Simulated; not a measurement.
**The substitutional impurity Si_Cd in CdS (F-43m) at charge +2**

Aim: the structure, spin and electronic states of Si_Cd in CdS (F-43m) with charge +2. The model is a cell of 54 host atoms with 1 Cd taken out and 1 Si put in.

Program: an electronic-structure code. Level of theory: plane-wave PAW DFT, r2SCAN; relaxation and single points of a defect supercell at fixed charge in a uniform background. Results are calculated unless marked as measured.

### Step 1. Starting point

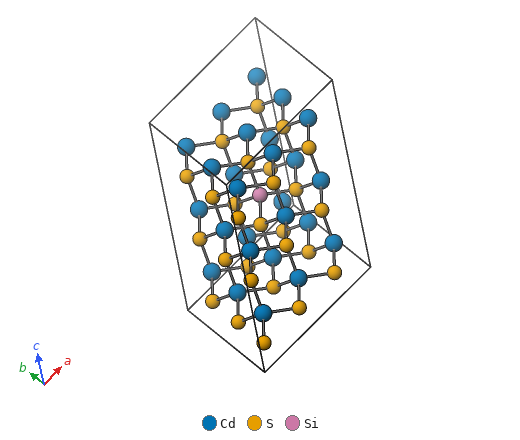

The cell as given, from a free direction (cadmium blue, sulfur orange, silicon pink).

The cell holds 54 atoms: 26 Cd, 27 S and 1 Si. Its edges and angles: a = 12.471 Å, b = 12.471 Å, c = 12.471 Å, α = 60.0°, β = 60.0°, γ = 60.0°. It derives from CdS (space group F-43m). Nearest the centre at fractional (0.667, 0.333, 0.667): Si47 at 0.00 Å, S40 at 2.55 Å, S28 at 2.55 Å, S22 at 2.55 Å, S24 at 2.55 Å, Cd37 at 4.16 Å, Cd51 at 4.16 Å, Cd45 at 4.16 Å. The cell carries charge +2.

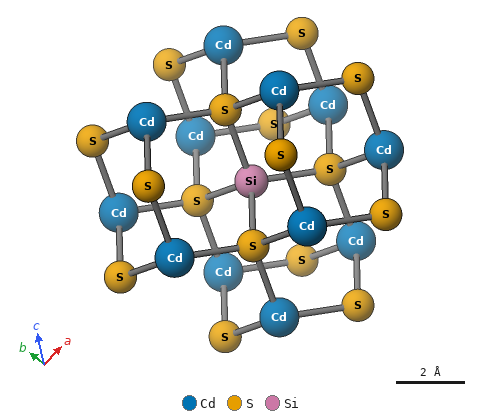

The atoms within 5 Å of the centre.

Coordinates:

```xyz
54
Lattice="0.0000 8.8180 8.8180 8.8180 0.0000 8.8180 8.8180 8.8180 0.0000" Properties=species:S:1:pos:R:3 pbc="T T T"
Cd    0.0000    0.0000    0.0000
S     4.4090    4.4090    4.4090
Cd    2.9393    2.9393    0.0000
S     7.3484    7.3484    4.4090
Cd    5.8787    5.8787    0.0000
S    10.2877   10.2877    4.4090
Cd    2.9393    0.0000    2.9393
S     7.3484    4.4090    7.3484
Cd    5.8787    2.9393    2.9393
S    10.2877    7.3484    7.3484
Cd    8.8180    5.8787    2.9393
S    13.2270   10.2877    7.3484
Cd    5.8787    0.0000    5.8787
S    10.2877    4.4090   10.2877
Cd    8.8180    2.9393    5.8787
S    13.2270    7.3484   10.2877
Cd   11.7574    5.8787    5.8787
S    16.1664   10.2877   10.2877
Cd    0.0000    2.9393    2.9393
S     4.4090    7.3484    7.3484
Cd    2.9393    5.8787    2.9393
S     7.3484   10.2877    7.3484
Cd    5.8787    8.8180    2.9393
S    10.2877   13.2270    7.3484
Cd    2.9393    2.9393    5.8787
S     7.3484    7.3484   10.2877
Cd    5.8787    5.8787    5.8787
S    10.2877   10.2877   10.2877
Cd    8.8180    8.8180    5.8787
S    13.2270   13.2270   10.2877
Cd    5.8787    2.9393    8.8180
S    10.2877    7.3484   13.2270
Cd    8.8180    5.8787    8.8180
S    13.2270   10.2877   13.2270
Cd   11.7574    8.8180    8.8180
S    16.1664   13.2270   13.2270
Cd    0.0000    5.8787    5.8787
S     4.4090   10.2877   10.2877
Cd    2.9393    8.8180    5.8787
S     7.3484   13.2270   10.2877
Cd    5.8787   11.7574    5.8787
S    10.2877   16.1664   10.2877
Cd    2.9393    5.8787    8.8180
S     7.3484   10.2877   13.2270
Cd    5.8787    8.8180    8.8180
S    10.2877   13.2270   13.2270
Si    8.8180   11.7574    8.8180
S    13.2270   16.1664   13.2270
Cd    5.8787    5.8787   11.7574
S    10.2877   10.2877   16.1664
Cd    8.8180    8.8180   11.7574
S    13.2270   13.2270   16.1664
Cd   11.7574   11.7574   11.7574
S    16.1664   16.1664   16.1664
```

Screening for the image-charge correction: ε∞ = 6.49, ε0 = 10.34, computed on the host (DFPT, PBEsol, on the r2SCAN cell), and a cell off the functional's own equilibrium shifts the ionic part.

The cell's shortest repeat is 12.5 Å.

### Step 2. Relaxation, r2SCAN

Each atom starts 0.05 Å or so off its site in a random direction: a symmetric start keeps its symmetry, and would miss off-centre moves and Jahn–Teller distortions. Forces are taken at one point at (¼, ¼, ¼). The cell holds 2 electrons fewer than the neutral one, with a uniform background that keeps it neutral on the whole.

Input file qp2.relax/input.yaml:

```yaml
crystal:
  lattice:
    - [0.0, 2.93934313, 2.93934313]
    - [2.93934313, 0.0, 2.93934313]
    - [2.93934313, 2.93934313, 0.0]
  atoms:
    - { symbol: Cd, position: [0.0, 0.0, 0.0] }
    - { symbol: S, position: [0.75, 0.75, 0.75] }
  supercell: [3, 3, 3]
  defects: [{ substitution: { at: 46, symbol: Si } }]
total_charge: 2
basis:
  ecutwfc: 500
  xc_grid: 2
hamiltonian:
  xc: r2scan
  pseudopotentials: { kind: paw, paw: { folder: soft_1 } }
kpoints:
  mp_grid: { grid: [1, 1, 1], shift: [0.25, 0.25, 0.25] }
scf:
  occupations: { method: fixed }
  max_iter: 60
output:
  forces: true
  charged_corrections: { epsilon: 6.49, static_epsilon: 10.34 }
relax:
  f_tol: 0.02
  max_steps: 80
  random_displacement: { amplitude: 0.05, seed: 9888 }
checkpoint:
  write: "../qp2.relax.run"
  compress: false
  write_wavefunctions: true
  write_every: 100000
```

Launch:

```bash
> dft run input.yaml --threads 4 --pin off --max-ram 15073MiB --backend cpu --events-out ev --progress --plain --runs-dir out
```

Numbers of over 12 decimals in the logs are rounded to 6 here.

Output:

```text
[... repeated set-up lines and file paths are left out, and long positions are rounded to six places ...]
Engine: dft, aarch64-unknown-linux-gnu
Pseudopotentials: kind: paw
Pseudopotential: Cd, paw, valence charge 20, recommended cutoff 500 eV (meta_gga), soft_1/Cd.paw
Pseudopotential: S, paw, valence charge 6, recommended cutoff 500 eV (meta_gga), soft_1/S.paw
Pseudopotential: Si, paw, valence charge 4, recommended cutoff 500 eV (meta_gga), soft_1/Si.paw
Functional definition: r2SCAN
  parameter k0 = 0.174
  parameter k1 = 0.065
  parameter a1 = 4.9479
  exchange = r2scan_x(k0 = k0, k1 = k1, a1 = a1)
  correlation = r2scan_c
Crystal: 54 atoms, lattice volume = 1371.338 Å³
Basis set: ecut = 500 eV, 34717 PW (Γ), exchange–correlation on 192×192×192 points (8 copies of the dense FFT grid, shifted against one another)
Bands: 411, of which v1, the nominal top of the filled ones, is band 342 counted from 1 (341 counted from 0)
Symmetry: 1 space group operations
k-points: 1
Non-local potential: Cd, projectors of the file, l = 0: 3, l = 1: 2, l = 2: 2, l = 3: 1
Non-local potential: S, projectors of the file, l = 0: 2, l = 1: 2, l = 2: 1
Non-local potential: Si, projectors of the file, l = 0: 2, l = 1: 2, l = 2: 1
PAW form: soft (Blöchl's): semilocal exchange-correlation on the pseudo side does not see the compensation charge
PAW frozen core: Cd, regenerated for the run's functional (the file was generated under x = pbe(κ = 0.804, μ = 0.219515), c = pbe(β = 0.066725))
PAW frozen core: S, regenerated for the run's functional (the file was generated under x = pbe(κ = 0.804, μ = 0.219515), c = pbe(β = 0.066725))
PAW frozen core: Si, regenerated for the run's functional (the file was generated under x = pbe(κ = 0.804, μ = 0.219515), c = pbe(β = 0.066725))
PAW one-centre angular grid: Cd, 590 points (default); XC on 160 Gauss nodes
PAW one-centre angular grid: S, 302 points (default); XC on 160 Gauss nodes
PAW one-centre angular grid: Si, 302 points (default); XC on 160 Gauss nodes
Initial density: superposition of atomic densities (chi_scale 0.1, normalization cell, long waves kept (reshape's long-wave potential 0.14 eV rms))
Initial wavefunctions: pseudopotential atomic-orbital guess
Functional: x = r2scan, c = r2scan; τ floored in thin density (d = 2e-4 eV/Å³)
SCF iter   1: F=—  HF=-240127.894305 eV  |F-HF|=—  |Δ(HF+E_count)|=         —  Δρ=4.10e-2  dr2=2.77e1  dr2_τ=3.38e-1  ethr=3.10e-3  ⟨swp⟩=5.0  Hψ=1180  notcnv=0  defer=67
preconditioner: auto → Resta (q_TF=auto, 2.430 Å⁻¹)  ε∞=4.1  [insulator: Δε(μ)=1.824 eV  Ē_g=12.389 eV  n_scr=330 (ndim 8)  ℏωp=21.9 eV  f_vac=0.071  ε∞_Penn≈4.1]
SCF iter   2: F=—  HF=-240122.621364 eV  |F-HF|=—  |Δ(HF+E_count)|=    5.27e0  Δρ=1.71e-2  dr2=4.90e0  dr2_τ=3.63e-1  ethr=3.10e-3  ⟨swp⟩=3.0  Hψ=673  notcnv=0  defer=67
SCF iter   3: F=—  HF=-240122.766660 eV  |F-HF|=—  |Δ(HF+E_count)|=   1.45e-1  Δρ=6.51e-3  dr2=6.28e-1  dr2_τ=1.02e-2  ethr=7.16e-4  ⟨swp⟩=3.0  Hψ=540  notcnv=0  defer=67
SCF iter   4: F=—  HF=-240122.820904 eV  |F-HF|=—  |Δ(HF+E_count)|=   5.42e-2  Δρ=1.70e-3  dr2=4.42e-2  dr2_τ=1.73e-3  ethr=9.17e-5  ⟨swp⟩=3.0  Hψ=592  notcnv=0  defer=67
SCF iter   5: F=—  HF=-240122.828689 eV  |F-HF|=—  |Δ(HF+E_count)|=   7.78e-3  Δρ=4.63e-4  dr2=4.05e-3  dr2_τ=2.21e-4  ethr=6.46e-6  ⟨swp⟩=2.0  Hψ=696  notcnv=0  defer=67
SCF iter   6: F=—  HF=-240122.830060 eV  |F-HF|=—  |Δ(HF+E_count)|=   1.37e-3  Δρ=1.41e-4  dr2=3.87e-4  dr2_τ=2.91e-5  ethr=5.92e-7  ⟨swp⟩=2.0  Hψ=587  notcnv=0  defer=67
SCF iter   7: F=—  HF=-240122.830201 eV  |F-HF|=—  |Δ(HF+E_count)|=   1.41e-4  Δρ=4.15e-5  dr2=3.11e-5  dr2_τ=2.26e-6  ethr=5.65e-8  ⟨swp⟩=2.0  Hψ=585  notcnv=0  defer=67
SCF iter   8: F=-240122.830210 eV  HF=-240122.830212 eV  |F-HF|=1.24e-6  |Δ(HF+E_count)|=   1.02e-5  Δρ=1.38e-5  dr2=3.10e-6  dr2_τ=2.44e-7  ethr=1.46e-9  ⟨swp⟩=4.0  Hψ=1336  notcnv=0
SCF 1 converged in 8 iterations: F = -240122.830210 eV  dr2 = 3.10e-6
  greatest PAW one-centre occupation: 1.002 electrons in one spin orbital (limit 2), on the Cd atom at site 8 (counted from 0), in its partial waves of l = 0
relax step   1: F+E_penalty+E_count = -240122.83021027 eV  Δ(F+E_penalty+E_count) = +0.000e0 eV  max|allowed force component| = 1.775e0 eV/Å  Δτ_max = 0.0000 Å  (8 SCF iters, dr2 threshold 1.00e-5 eV, accepted)
[... the SCF cycles and remarks between the steps are left out from here to the last step ...]
relax step   2: F+E_penalty+E_count = -240124.99727320 eV  Δ(F+E_penalty+E_count) = -2.167e0 eV  max|allowed force component| = 1.290e0 eV/Å  Δτ_max = 0.1970 Å  (6 SCF iters, dr2 threshold 1.00e-4 eV, accepted)
relax step   3: F+E_penalty+E_count = -240125.89069249 eV  Δ(F+E_penalty+E_count) = -8.934e-1 eV  max|allowed force component| = 6.580e-1 eV/Å  Δτ_max = 0.1702 Å  (6 SCF iters, dr2 threshold 1.00e-4 eV, accepted)
relax step   4: F+E_penalty+E_count = -240126.13092521 eV  Δ(F+E_penalty+E_count) = -2.402e-1 eV  max|allowed force component| = 1.681e-1 eV/Å  Δτ_max = 0.1407 Å  (6 SCF iters, dr2 threshold 1.00e-4 eV, accepted)
relax step   5: F+E_penalty+E_count = -240126.15135408 eV  Δ(F+E_penalty+E_count) = -2.043e-2 eV  max|allowed force component| = 4.379e-2 eV/Å  Δτ_max = 0.0424 Å  (7 SCF iters, dr2 threshold 1.84e-6 eV, accepted)
relax step   6: F+E_penalty+E_count = -240126.15347109 eV  Δ(F+E_penalty+E_count) = -2.117e-3 eV  max|allowed force component| = 2.249e-2 eV/Å  Δτ_max = 0.0244 Å  (7 SCF iters, accepted)
SCF iter   1: F=—  HF=-240126.149494 eV  |F-HF|=—  |Δ(HF+E_count)|=         —  Δρ=2.21e-4  dr2=4.72e-4  dr2_τ=9.62e-3  ethr=8.86e-7  ⟨swp⟩=5.0  Hψ=1035  notcnv=0  defer=67
SCF iter   2: F=—  HF=-240126.154588 eV  |F-HF|=—  |Δ(HF+E_count)|=   5.09e-3  Δρ=1.10e-4  dr2=9.19e-5  dr2_τ=9.07e-6  ethr=6.90e-8  ⟨swp⟩=2.0  Hψ=800  notcnv=0  defer=67
SCF iter   3: F=—  HF=-240126.153788 eV  |F-HF|=—  |Δ(HF+E_count)|=   8.01e-4  Δρ=5.78e-5  dr2=2.89e-5  dr2_τ=1.93e-6  ethr=1.34e-8  ⟨swp⟩=2.0  Hψ=639  notcnv=0  defer=64
SCF iter   4: F=—  HF=-240126.153799 eV  |F-HF|=—  |Δ(HF+E_count)|=   1.09e-5  Δρ=8.25e-6  dr2=1.19e-6  dr2_τ=5.80e-8  ethr=4.22e-9  ⟨swp⟩=2.0  Hψ=681  notcnv=0  defer=65
SCF iter   5: F=—  HF=-240126.153799 eV  |F-HF|=—  |Δ(HF+E_count)|=   2.74e-7  Δρ=3.32e-6  dr2=1.74e-7  dr2_τ=2.73e-9  ethr=1.74e-10  ⟨swp⟩=2.0  Hψ=584  notcnv=0  defer=65
SCF iter   6: F=-240126.153799 eV  HF=-240126.153799 eV  |F-HF|=1.08e-8  |Δ(HF+E_count)|=   2.98e-8  Δρ=1.11e-6  dr2=1.80e-8  dr2_τ=1.12e-9  ethr=1.46e-11  ⟨swp⟩=4.0  Hψ=1328  notcnv=0
SCF 7 converged in 6 iterations: F = -240126.153799 eV  dr2 = 1.80e-8
relax step   7: F+E_penalty+E_count = -240126.15379890 eV  Δ(F+E_penalty+E_count) = -3.278e-4 eV  max|allowed force component| = 3.475e-3 eV/Å  Δτ_max = 0.0071 Å  (6 SCF iters, accepted)
NSCF: frozen V_eff on 1 k-points
the band table was solved once a step of the walk had ended and its energy, with any forces and stress, was formed, with the checks that follow a solve (1723 applications of the Hamiltonian). They found nothing against the state; [...]
iter 1 solved again at ethr=2.71e-12 eV; its pass at ethr=3.10e-3 eV (dr2=1.85e-8 eV) is discarded
SCF iter   1: F=—  HF=-240126.153799 eV  |F-HF|=—  |Δ(HF+E_count)|=         —  Δρ=1.10e-6  dr2=1.79e-8  dr2_τ=1.11e-9  ethr=2.71e-12  ⟨swp⟩=2.0  Hψ=1332  notcnv=0
SCF iter   2: F=-240126.153799 eV  HF=-240126.153799 eV  |F-HF|=1.16e-10  |Δ(HF+E_count)|=   3.96e-9  Δρ=3.79e-7  dr2=3.72e-9  dr2_τ=1.40e-10  ethr=2.62e-12  ⟨swp⟩=3.0  Hψ=968  notcnv=0
SCF 8 converged in 2 iterations: F = -240126.153799 eV  dr2 = 3.72e-9
NSCF: frozen V_eff on 1 k-points
the band table was solved once a step of the walk had ended and its energy, with any forces and stress, was formed, with the checks that follow a solve (1190 applications of the Hamiltonian). They found nothing against the state; [...]
SCF converged after 2 iterations
Free energy (F): -240126.153799 eV
Harris-Foulkes:  -240126.153799 eV  (|F-HF|=1.16e-10)
Internal energy: -240126.153799 eV  (E = F + TS)
E sigma→0 (E₀):  -240126.153799 eV
Fermi energy:    6.148101 eV
--- Per-component energies (eV) ---
  E_band       = -14136.986658
  E_kinetic    = 14313.050162
  E_local      = -107761.802579  (includes V_loc(G=0)·N_el)
  E_nonlocal   = 4103.540764
  E_hartree    = 49051.905037
  E_xc         = -6158.855087
  E_vxc        = -8053.050525  (∫ρ·V_xc dr)
  E_paw        = -124348.392133  (= ΣΔE_a)
  E_vpaw       = -15343.298918  (= ΣTr[D̂ρ^β])
  E_aug_tail   = 0.000375  (compensation charges beyond the density's cutoff)
  E_vtau       = 500.763524  (kinetic-family band-sum trace: ∫τ·v_τ [+ j·A + Jᵃ·Aᵃ] dr)
  E_ewald      = -69307.876320
  E_core_change = -17.724018  (= ΣΔE_core)
  E_smearing   = -0.000000  (= −TS)
  E_closure    = -0.000000  (closes the sum)
  E_deformation_potential = 24.746436  (in the stress; not in F)
  Σ components = -240126.153799   (vs F -240126.153799, Δ=0.00e0)
--- Forces (eV/Å), atoms counted from 1 ---
  atom   1  Cd     0.00225743    -0.00178743     0.00232743
  atom   2  S      0.00066120     0.00089292     0.00101500
  [... 19 atoms left out ...]
  atom  22  S     -0.00145970    -0.00073672    -0.00190392
  [... 1 atom left out ...]
  atom  24  S      0.00090606     0.00272472     0.00027913
  atom  25  Cd    -0.00057576    -0.00171750    -0.00001964
  [... 2 atoms left out ...]
  atom  28  S      0.00104277     0.00221339     0.00141171
  [... 8 atoms left out ...]
  atom  37  Cd    -0.00081918     0.00057274    -0.00104765
  [... 2 atoms left out ...]
  atom  40  S      0.00071562     0.00283893     0.00083360
  atom  41  Cd    -0.00004773     0.00077382     0.00046885
  [... 1 atom left out ...]
  atom  43  Cd     0.00040324    -0.00027615    -0.00055368
  [... 3 atoms left out ...]
  atom  47  Si     0.00050821    -0.00337119     0.00136024
  [... 5 atoms left out ...]
  atom  53  Cd     0.00122410    -0.00088598     0.00132515
  [... 1 atom left out ...]
  max |Σ_I F_I| component: 2.10e-3 eV/Å
--- Charged-cell corrections in eV (Makov–Payne, q = +2.000 e, ε = 10.340) ---
  F (periodic)     = -240126.153799  (uncorrected; the corrections below are reported, never added to it)
  E_corr1          = +0.724079  (monopole, q²α_M/2εL)
  F Makov-Payne    = -240125.429720  (F + E_corr1; no measured alignment; for a localised charge, not one spread in a band: unchecked)
  no potential alignment in this run, which stands beside a crystal: run the host's input off dft write-host-input, and read the two finished runs by dft place-levels (neither reads a slab, a wire or a sheet, whose cell leaves a vacuum)
--- Band table (eV) ---
  k-point 0: bands = ["-97.9654", "-97.9654", "-97.9653", "-97.9653", [... 403 left out ...] "13.7820", "13.8185", "13.8189", "13.8419"]
--- Relaxed structure (7 steps of the walk, 7 accepted, 0 SCFs on fresh bases) ---
  F+E_penalty+E_count = -240126.15379890 eV   max|allowed force component| = 3.475e-3 eV/Å
  atoms:
    - { symbol: Cd, position: [0.002512, -0.002448, 0.001524] }
    - { symbol: S, position: [0.249959, 0.250165, 0.248966] }
    [... 19 atoms left out ...]
    - { symbol: S, position: [0.596443, 0.261923, 0.595438] }
    [... 1 atom left out ...]
    - { symbol: S, position: [0.595973, 0.261531, 0.880199] }
    - { symbol: Cd, position: [0.327848, 0.336662, -0.002821] }
    [... 2 atoms left out ...]
    - { symbol: S, position: [0.595966, 0.546703, 0.594924] }
    [... 8 atoms left out ...]
    - { symbol: Cd, position: [0.671141, -0.006546, -0.002932] }
    [... 2 atoms left out ...]
    - { symbol: S, position: [0.881221, 0.261503, 0.594976] }
    - { symbol: Cd, position: [0.670420, -0.005906, 0.669448] }
    [... 1 atom left out ...]
    - { symbol: Cd, position: [0.670300, 0.335782, -0.003259] }
    [... 3 atoms left out ...]
    - { symbol: Si, position: [0.667522, 0.332974, 0.666503] }
    [... 5 atoms left out ...]
    - { symbol: Cd, position: [0.670230, 0.663172, 0.669227] }
    [... 1 atom left out ...]
```

Elapsed: 4.4 min, on 4 threads of Arm Neoverse V2, shared host; peak memory 4.4 GiB; 17 min of CPU time.

Relaxation path:

```
step  energy less that of the first step (eV)  largest force component (eV/Å)
   1                                   0.0000                          1.7752
   2                                  -2.1671                          1.2900
   3                                  -3.0605                          0.6580
   4                                  -3.3007                          0.1681
   5                                  -3.3211                          0.0438
   6                                  -3.3233                          0.0225
   7                                  -3.3236                          0.0035
```

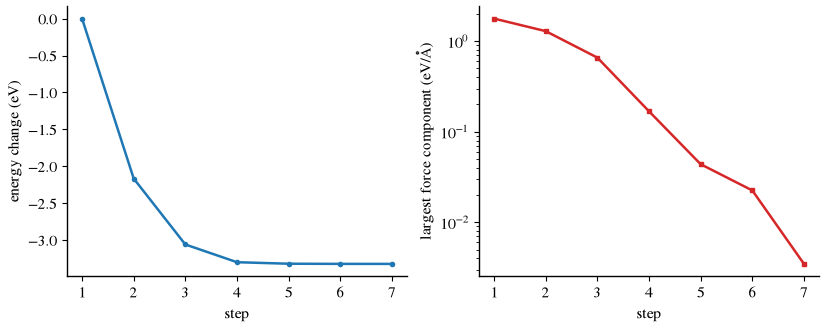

Energy and largest force along the relaxation.

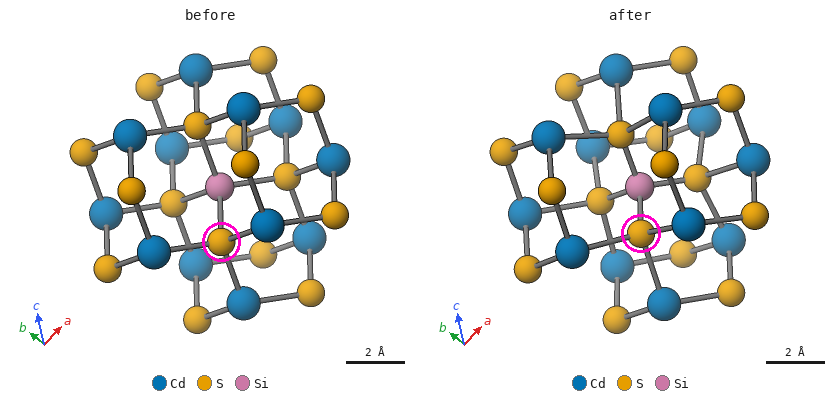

Before and after: the atoms that start within 5 Å of the centre. S22, which moves most, is ringed if it is among them.

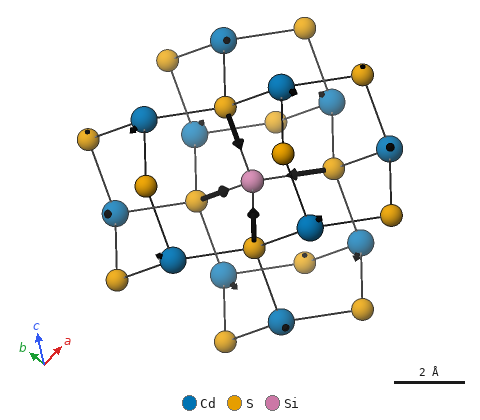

Displacements in the relaxation from the typed sites near the centre, exaggerated, the mean shift taken out; the longest in the cell stands for 0.39 Å.

The atoms that moved most (Å, from the sites as typed, ahead of the random displacement, the mean shift of all atoms taken out):

```
atom      dx      dy      dz  length
 S22   0.222   0.223   0.222   0.385
 S28  -0.210   0.214  -0.210   0.366
 S24  -0.209  -0.210   0.215   0.366
 S40   0.215  -0.210  -0.209   0.366
Cd51  -0.074  -0.019   0.015   0.077
 Cd5  -0.017   0.014  -0.073   0.076
Cd25   0.015  -0.073  -0.017   0.076
Cd35   0.014  -0.018  -0.073   0.076
```

The largest force component ends at 0.0035 eV/Å, within the tolerance of 0.02 eV/Å. The energy fell by 3.32 eV, counted from the randomly displaced start.

Neighbours of Si47 at the end:

```
atom  distance (Å)
 S22         2.171
 S24         2.176
 S40         2.176
 S28         2.176
Cd53         4.152
Cd43         4.153
Cd11         4.154
Cd37         4.179
 Cd5         4.180
 Cd9         4.180
Cd35         4.180
Cd25         4.181
Cd51         4.181
Cd45         4.189
Cd29         4.189
Cd41         4.190
```

(Continued in part 2 of 2.)

[Logs are printed without paths, hosts, clocks, repeated set-up lines and the standing remarks that a program may print on its own settings, such as how far it seeks lower states.]

[Hosts, paths, dates, database ids (printed as entryN), source tags and the programs' standing remarks are cut or masked in the printed files.]

[A defect's name tells the site on which it was built; relaxed atoms can leave that site.]

[For some hosts the program warned that the k-mesh of the response run may be too coarse for force constants and the static dielectric constant; such warnings are not shown here.]
